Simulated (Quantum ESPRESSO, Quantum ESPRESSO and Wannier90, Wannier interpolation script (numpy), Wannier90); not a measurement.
# Hf: Hall response under strain

Aim: follow the Hall conductivities of Hf as the cell is strained.

Program: Quantum ESPRESSO and Wannier90. Level of theory: PBE, plane waves, spinors with spin–orbit coupling; Wannier interpolation. Results are calculated unless marked as measured.

## Step 1: The starting structure

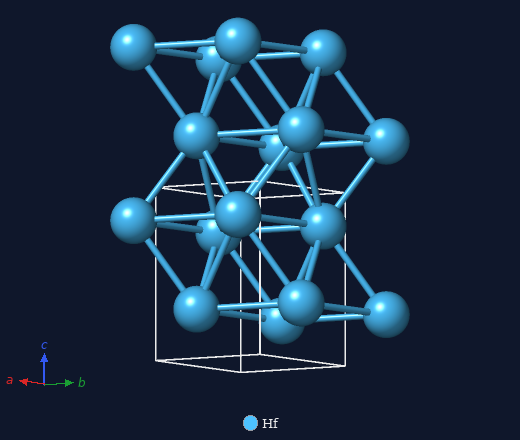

The cell as given, from a free direction (hafnium blue). 2×2×2 cells are drawn.

As a file:

```cif
data_structure
_symmetry_space_group_name_H-M 'P 1'
_symmetry_Int_Tables_number 1
_cell_length_a 3.1967
_cell_length_b 3.1967
_cell_length_c 5.0578
_cell_angle_alpha 90.000
_cell_angle_beta 90.000
_cell_angle_gamma 120.000
_cell_volume 44.76
loop_
_atom_site_label
_atom_site_type_symbol
_atom_site_fract_x
_atom_site_fract_y
_atom_site_fract_z
_atom_site_occupancy
Hf1 Hf 0.33333 0.66667 0.25000 1
Hf2 Hf 0.66667 0.33333 0.75000 1
```

The cell is taken from the Crystallography Open Database. 

## Step 2: The state with spin–orbit coupling, Quantum ESPRESSO

Without spin–orbit coupling the spin Hall conductivity of a non-magnetic crystal vanishes, so the run uses two-component states. It also sets the energy scale for the windows of the Wannier step.

Contents of scf.in:

```
&control
  calculation = 'scf', prefix = 'w', outdir = './tmp', pseudo_dir = './pseudo'
/
&system
  ibrav = 0, nat = 2, ntyp = 1
  ecutwfc = 49
  occupations = 'smearing', smearing = 'fd', degauss = 0.003675
  nbnd = 55
  noncolin = .true., lspinorb = .true.
/
&electrons
  conv_thr = 1e-09, mixing_beta = 0.4, mixing_mode = 'plain', electron_maxstep = 100
/
CELL_PARAMETERS angstrom
 3.19670000 0.00000000 0.00000000
 -1.59835000 2.76842341 0.00000000
 0.00000000 0.00000000 5.05780000
ATOMIC_SPECIES
 Hf 1.0 Hf.upf
ATOMIC_POSITIONS crystal
 Hf 0.33333333 0.66666667 0.25000000
 Hf 0.66666667 0.33333333 0.75000000
K_POINTS automatic
 8 8 4 0 0 0
```

On the command line:

```bash
> OMP_NUM_THREADS=1 mpirun -n 4 pw.x -nk 4 -in scf.in > scf.out
```

The program printed:

```text
[excerpt: banner, timings and solver notes left out]
Program PWSCF v.7.5 starts
     bravais-lattice index     =            0
     lattice parameter (alat)  =       6.0409  a.u.
     unit-cell volume          =     302.0596 (a.u.)^3
     number of atoms/cell      =            2
     number of atomic types    =            1
     number of electrons       =        24.00
     number of Kohn-Sham states=           55
[...]
Called by electrons:
     Called by c_bands:
     Called by *egterg:
     Called by h_psi:
                                        0.00s GPU  (     317 calls)
     General routines
     Parallel routines
=------------------------------------------------------------------------------=
   JOB DONE.
=------------------------------------------------------------------------------=
=------------------------------------------------------------------------------=
   JOB DONE.
=------------------------------------------------------------------------------=
[key lines of the parts left out:]
!    total energy              =    -226.14422977 Ry
the Fermi energy is    14.6137 ev
convergence has been achieved in   8 iterations
```

It took 25 s on 4 MPI ranks of Arm Neoverse V2, shared host.

This step gave:

```
Fermi energy : 14.61 eV
```

The run, held to time reversal, converged; its Fermi energy lies at 14.61 eV on this program's zero.

## Step 3: Non-self-consistent run

This interface needs every point of a uniform mesh, without symmetry, and many empty states for the outer window.

Contents of nscf.in:

```
&control
  calculation = 'nscf', prefix = 'w', outdir = './tmp', pseudo_dir = './pseudo', verbosity = 'low'
/
&system
  ibrav = 0, nat = 2, ntyp = 1
  ecutwfc = 49
  occupations = 'smearing', smearing = 'fd', degauss = 0.003675
  nbnd = 90
  noncolin = .true., lspinorb = .true.
  nosym = .true., noinv = .true.
/
&electrons
  conv_thr = 1e-09, mixing_beta = 0.4, mixing_mode = 'plain', electron_maxstep = 100, diago_full_acc = .true.
/
CELL_PARAMETERS angstrom
 3.19670000 0.00000000 0.00000000
 -1.59835000 2.76842341 0.00000000
 0.00000000 0.00000000 5.05780000
ATOMIC_SPECIES
 Hf 1.0 Hf.upf
ATOMIC_POSITIONS crystal
 Hf 0.33333333 0.66666667 0.25000000
 Hf 0.66666667 0.33333333 0.75000000
K_POINTS crystal
75
 0.0000000000 0.0000000000 0.0000000000 0.01333333
 0.0000000000 0.0000000000 0.3333333333 0.01333333
 0.0000000000 0.0000000000 0.6666666667 0.01333333
 ... (the rest of the uniform mesh)
```

On the command line:

```bash
> OMP_NUM_THREADS=1 mpirun -n 4 pw.x -nk 4 -in nscf.in > nscf.out
```

The program printed:

```text
[excerpt: banner, timings and solver notes left out]
[banner, memory and clock lines left out]
     bravais-lattice index     =            0
     lattice parameter (alat)  =       6.0409  a.u.
     unit-cell volume          =     302.0596 (a.u.)^3
     number of atoms/cell      =            2
     number of atomic types    =            1
     number of electrons       =        24.00
     number of Kohn-Sham states=           90
     kinetic-energy cutoff     =      49.0000  Ry
     charge density cutoff     =     196.0000  Ry
[...]
34.7472  34.7472  34.9236  34.9236  37.1338  37.1338  37.8100  37.8100
    38.5288  38.5288  38.9493  38.9493  40.8596  40.8596  41.6408  41.6408
    42.3736  42.3736  44.0988  44.0988  44.2573  44.2573  45.1257  45.1257
    46.0440  46.0440  47.6428  47.6428  49.7427  49.7427  49.8790  49.8790
    51.3574  51.3574
     the Fermi energy is    14.5573 ev
     (compare with:    14.6137 eV, computed in scf)
     XML data file, pseudopotentials, collected wavefunctions
                                        0.00s GPU  (     905 calls)
                                        0.00s GPU  (     905 calls)
```

Elapsed: 1.7 min, on 4 MPI ranks; 6.8 min of CPU time.

## Step 4: The interface to Wannier90

Overlaps between neighbouring points give spreads and the position operator; the spin matrices serve the spin current.

Contents of pw2wan.in:

```
&inputpp
  outdir = './tmp', prefix = 'w', seedname = 'w'
  write_mmn = .true., write_amn = .true., write_spn = .true., spn_formatted = .true.
/
```

On the command line:

```bash
> OMP_NUM_THREADS=1 mpirun -n 4 pw2wannier90.x -in pw2wan.in > pw2wannier90.out
```

The program printed:

```text
[excerpt: banner, timings and solver notes left out]
[banner, memory and clock lines left out]
     Reading nscf_save data
     ./tmp/w.save/
     IMPORTANT: XC functional enforced from input :
     Exchange-correlation= PBE
                           (   1   4   3   4   0   0   0)
     Any further DFT definition will be discarded
     Please, verify this is what you really want
     Reading collected, re-writing distributed wavefunctions
      Spin CASE ( non-collinear )
  Wannier mode is: standalone
  -----------------
  *** Reading nnkp
  -----------------
[...]
-0.000005    0.577353    0.395549  1  1  1    1.000000
[... cut ...]
  *** Compute  A projections
  Number of local k points =       75
  AMN calculated
  ---------------
  *** Compute  M
  ---------------
  Number of local k points =       75
  MMN calculated
  ------------------
  *** Compute  Spin
  ------------------
  Number of local k points =       75
  SPIN calculated
  *** Orbital terms are not computed
  *** SHC terms are not computed
  ----------------
  *** Write bands
  ----------------
  *** Plot info is not printed
  *** Parity info is not printed
  ------------
  *** Stop pp
  ------------
     Internal routines:
     Internal routines:
```

Wall time 20 s (4 MPI ranks).

## Step 5: Wannier90

The subspace is chosen for smoothness across the zone with the frozen states kept; with no localisation steps the functions are the projections of the trial orbitals on that subspace.

Contents of w.win:

```
num_wann = 36
num_bands = 74
exclude_bands = 1-16
dis_win_max = 49.4
dis_froz_max = 17.61
dis_num_iter = 100
dis_conv_tol = 1e-7
dis_mix_ratio = 0.8
num_iter = 0
conv_tol = 1e-6
conv_window = 4
num_print_cycles = 50
guiding_centres = true
spinors = true
spn_formatted = true
write_u_matrices = true
begin projections
f=0.333333,0.666667,0.250000:s;p;d
f=0.666667,0.333333,0.750000:s;p;d
end projections
begin unit_cell_cart
ang
 3.19670000 0.00000000 0.00000000
 -1.59835000 2.76842341 0.00000000
 0.00000000 0.00000000 5.05780000
end unit_cell_cart
begin atoms_frac
Hf 0.33333333 0.66666667 0.25000000
Hf 0.66666667 0.33333333 0.75000000
end atoms_frac
mp_grid = 5 5 3
begin kpoints
 0.0000000000 0.0000000000 0.0000000000
 0.0000000000 0.0000000000 0.3333333333
 0.0000000000 0.0000000000 0.6666666667
 ... (the rest of the uniform mesh)
end kpoints
```

On the command line:

```bash
> OMP_NUM_THREADS=1 mpirun -n 4 wannier90.x w > wannier90.out
```

The program printed:

```text
[excerpt: banners, tables of k-points and intermediate centres left out]
                                    SYSTEM
                                    ------
                              Lattice Vectors (Ang)
                    a_1     3.196700   0.000000   0.000000
                    a_2    -1.598350   2.768423   0.000000
                    a_3     0.000000   0.000000   5.057800
                   Unit Cell Volume:      44.76062  (Ang^3)
                        Reciprocal-Space Vectors (Ang^-1)
                    b_1     1.965522   1.134795  -0.000000
[...]
 All done: wannier90 exiting
```

Wannier90's subspace iteration was stopped at its cap, which is common practice; the check of the interpolation is the first test of the model.

This step gave:

* gauge-invariant spread: 40.07 Å²
* diagonal spread: 0.03323 Å²
* off-diagonal spread: 27.78 Å²
* total spread: 67.88 Å²

Interpolated by postw90 (geninterp) along a path through the zone, the model misses the run's bands near the Fermi energy by 28 meV r.m.s. (104 meV at most).

## Step 6: Interpolation on dense meshes

The spin Berry curvature peaks sharply where spin–orbit coupling splits states near the Fermi energy, so the sum is repeated on finer meshes, and a temperature smooths the occupation step.

A script takes Wannier90's subspace and gauge as they are, with no iterations of its own, and reads the exact spin matrices. Pairs of states closer than 0.02 eV are damped in the spin and orbital sums (the key broadening serves the optics alone). Meshes are rounded to multiples of the Wannier mesh, and the results are averaged over the point group, which imposes its zeros and equalities. The key l_leaves_out drops the listed p shells from the orbital operator. 

Contents of berry.in:

```
seed = w
model = wannier90
reduce_mesh = true
fermi_energy = 14.61366
temperature = 300
threads = 4
electrons = 8
meshes = 30 30 18  60 60 36  90 90 54
outer_window = 7.05 49.4
frozen_window = 7.05 17.61
l_leaves_out = 2 5  # p shells of the metals
broadening = 0.1
```

On the command line:

```bash
> python berry.py berry.in
```

The program printed:

```text
Wannier interpolation of Berry-phase quantities

 bands 74, functions 36, k-points 75 (5 5 3), neighbours 8
 states in the outer window: 68 to 72; frozen: 14 to 20
 subspace: Omega_I = 40.0680 A^2 [...]; least singular value of the projections 3.89e-02; [...]; share on the trial orbitals 0.9626
 total spread 67.8845 A^2
   n      centre (A)                     spread (A^2)
   1    0.0000    1.8456    1.2645     2.3317
   2    0.0000    1.8456    1.2645     2.3317
   3    0.0000    1.8456    1.2644     2.7040
   4    0.0000    1.8456    1.2644     2.7040
   5    0.0000    1.8724    1.2645     2.6077
   6    0.0000    1.8724    1.2645     2.6077
[...]
sums are averaged over 48 operations of the point group (24 with time reversal)
 Fermi level of the model for 8 electrons at 300 K: 14.6196 eV (+6 meV from the typed one)
 model ready after 5 s

 anomalous Hall conductivity at the Fermi level (S/cm)
   mesh            T = 0: yz          zx          xy    |  T: yz          zx          xy       seconds   points summed
   30   30   18          0.0         0.0         0.0  |         0.0         0.0         0.0      10.1     16200
   60   60   36          0.0         0.0         0.0  |         0.0         0.0         0.0       6.4      9975
   90   90   54          0.0         0.0         0.0  |         0.0         0.0         0.0      17.1     27750
 mesh 30 30 18: spin Hall z:xy x:yz y:zx    -374.2     -82.4     124.3; orbital    2661.0    4979.4    5294.3; Nernst   0.000   0.000   0.000
 mesh 60 60 36: spin Hall z:xy x:yz y:zx    -374.7     -79.6     125.8; orbital    2658.8    4980.0    5293.6; Nernst   0.000   0.000   0.000
 mesh 90 90 54: spin Hall z:xy x:yz y:zx    -374.5     -77.4     125.8; orbital    2658.8    4981.2    5293.6; Nernst   0.000   0.000   0.000
 largest part removed by the averaging on the shifted mesh 30 30 18 (noise of model and mesh): ahc 0, shc 1, ohc 5

 at the Fermi level, T = 300 K: states below 8.000, density of states 1.499 /eV a cell
[...]
plasma energies xx yy zz (eV):    3.927    3.927    4.040
[...]
spin Hall conductivity ((hbar/e) S/cm); rows current, columns field
   x         0.0        0.0        0.0
             0.0        0.0      -77.4
             0.0     -125.8        0.0
   y         0.0        0.0       77.4
             0.0        0.0        0.0
           125.8        0.0        0.0
   z         0.0     -374.5        0.0
           374.5        0.0        0.0
             0.0        0.0        0.0
 orbital (atom-centred) Hall conductivity ((hbar/e) S/cm); rows current, columns field
   x         0.0        0.0        0.0
             0.0        0.0     4981.2
             0.0    -5293.6        0.0
   y         0.0        0.0    -4981.2
             0.0        0.0        0.0
          5293.6        0.0        0.0
   z         0.0     2658.8        0.0
         -2658.8        0.0        0.0
             0.0        0.0        0.0
[...]
done after 39 s
```

It took 39 s on 4 threads; peak memory 0.42 GiB; 2.5 min of CPU time.

The model follows the run's bands within 1.5 eV of the Fermi energy to 28 meV r.m.s. and 104 meV at worst, inside the 50 and 400 meV that were set as limits.

On the meshes from coarse to fine the spin Hall component z:xy at 300 K reads -374, -375 and -374 (hbar/e) S/cm. The last step changes it by under 1 %, so at the Fermi energy the sum has settled for this model.

T = 300 K, mesh [90, 90, 54]. Spin Hall conductivity against shift of the Fermi energy, zero at the neutral filling; values in (hbar/e) S/cm:

```csv
shift of the Fermi energy (eV),z:xy,x:yz,y:zx
-1.4,1256,652,579
-1.2,766,453,409
-1.0,519,211,201
-0.8,436,-11.5,148
-0.6,-4.00,247,293
-0.4,-89.7,557,574
-0.2,-517,94.5,132
0.0,-374,-77.4,126
0.2,161,-277,326
0.4,235,-352,68.9
0.6,-65.0,-451,-279
0.8,-624,-635,-513
1.0,-1076,-978,-812
1.2,-1127,-1177,-1208
1.4,-1010,-1019,-1063
```

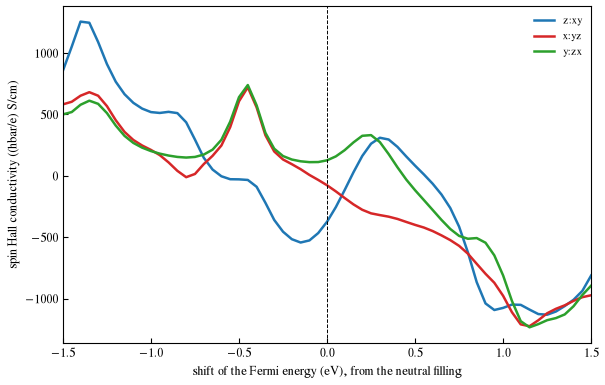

Spin Hall conductivity against shift of the Fermi energy.

## Step 7: SCF on spinors, Quantum ESPRESSO

The cell is changed (axial strain -0.040, counted from the unstrained cell), and the chain is run anew.

The cell differs from the one that the last finished run ended in (a 3.197 → 3.263 Å, b 3.197 → 3.263 Å, c 5.058 → 4.855 Å).

scf.in, as its differences from that of step 2:

```diff
@@ -14,5 +14,5 @@
 CELL_PARAMETERS angstrom
- 3.19670000 0.00000000 0.00000000
- -1.59835000 2.76842341 0.00000000
- 0.00000000 0.00000000 5.05780000
+ 3.26261828 0.00000000 0.00000000
+ -1.63130914 2.82551031 0.00000000
+ 0.00000000 0.00000000 4.85548800
 ATOMIC_SPECIES
@@ -23,2 +23,2 @@
 K_POINTS automatic
- 8 8 4 0 0 0
+ 7 7 5 0 0 0
```

On the command line:

```bash
> OMP_NUM_THREADS=1 mpirun -n 4 pw.x -nk 4 -in scf.in > scf.out
```

The program printed:

```text
[excerpt: banner, timings and solver notes left out]
[banner, memory and clock lines left out]
     bravais-lattice index     =            0
     lattice parameter (alat)  =       6.1655  a.u.
     unit-cell volume          =     302.0596 (a.u.)^3
     number of atoms/cell      =            2
     number of atomic types    =            1
     number of electrons       =        24.00
     number of Kohn-Sham states=           55
[...]
The total energy is F=E-TS. E is the sum of the following terms:
     one-electron contribution =     -41.45041146 Ry
     hartree contribution      =      28.51402565 Ry
     xc contribution           =     -57.18411106 Ry
     ewald contribution        =    -156.01762992 Ry
     convergence has been achieved in   8 iterations
     XML data file, charge density, pseudopotentials, collected wavefunctions
                                        0.00s GPU  (     230 calls)
                                        0.00s GPU  (     230 calls)
[key lines of the parts left out:]
!    total energy              =    -226.13940596 Ry
the Fermi energy is    14.6633 ev
```

The job ended after 18 s (4 MPI ranks).

Numbers from this step:

| Property | Result |
| --- | --- |
| Fermi energy | 14.66 eV |

The run, held to time reversal, converged; its Fermi energy lies at 14.66 eV on this program's zero.

## Step 8: Wannier90

Wannier90 is run for this member, with no localisation steps.

w.win, as its differences from that of step 5:

```diff
@@ -3,4 +3,4 @@
 exclude_bands = 1-16
-dis_win_max = 49.4
-dis_froz_max = 17.61
+dis_win_max = 49.48
+dis_froz_max = 17.66
 dis_num_iter = 100
@@ -22,5 +22,5 @@
 ang
- 3.19670000 0.00000000 0.00000000
- -1.59835000 2.76842341 0.00000000
- 0.00000000 0.00000000 5.05780000
+ 3.26261828 0.00000000 0.00000000
+ -1.63130914 2.82551031 0.00000000
+ 0.00000000 0.00000000 4.85548800
 end unit_cell_cart
```

On the command line:

```bash
> OMP_NUM_THREADS=1 mpirun -n 4 wannier90.x w > wannier90.out
```

The program printed:

```text
[excerpt: banners, tables of k-points and intermediate centres left out]
                                    SYSTEM
                                    ------
                              Lattice Vectors (Ang)
                    a_1     3.262618   0.000000   0.000000
                    a_2    -1.631309   2.825510   0.000000
                    a_3     0.000000   0.000000   4.855488
                   Unit Cell Volume:      44.76062  (Ang^3)
                        Reciprocal-Space Vectors (Ang^-1)
                    b_1     1.925811   1.111867  -0.000000
[...]
 All done: wannier90 exiting
```

Wannier90's subspace iteration was stopped at its cap, which is common practice; the check of the interpolation is the first test of the model.

Numbers from this step:

```yaml
gauge_invariant_spread: 39.81 Å²
diagonal_spread: 0.03406 Å²
off_diagonal_spread: 27.99 Å²
total_spread: 67.84 Å²
```

Interpolated by postw90 (geninterp) along a path through the zone, the model misses the run's bands near the Fermi energy by 38 meV r.m.s. (150 meV at most).

(Continued in part 2 of 2.)

[Logs and program files are shortened in this print: banners, set-up blocks, solver, clock and traceback lines can be left out without a mark of their own.]

[Logs are printed without paths, hosts, clocks, repeated set-up lines and the standing remarks that a program may print on its own settings, such as how far it seeks lower states.]

[Hosts, paths, dates, database ids (printed as entryN), source tags and the programs' standing remarks are cut or masked in the printed files.]

[Where a cell is said to come from a database of computed structures, the database is the Materials Project.]

[Lattice constants of own cells that a recipe calls measured were typed without a cited source.]
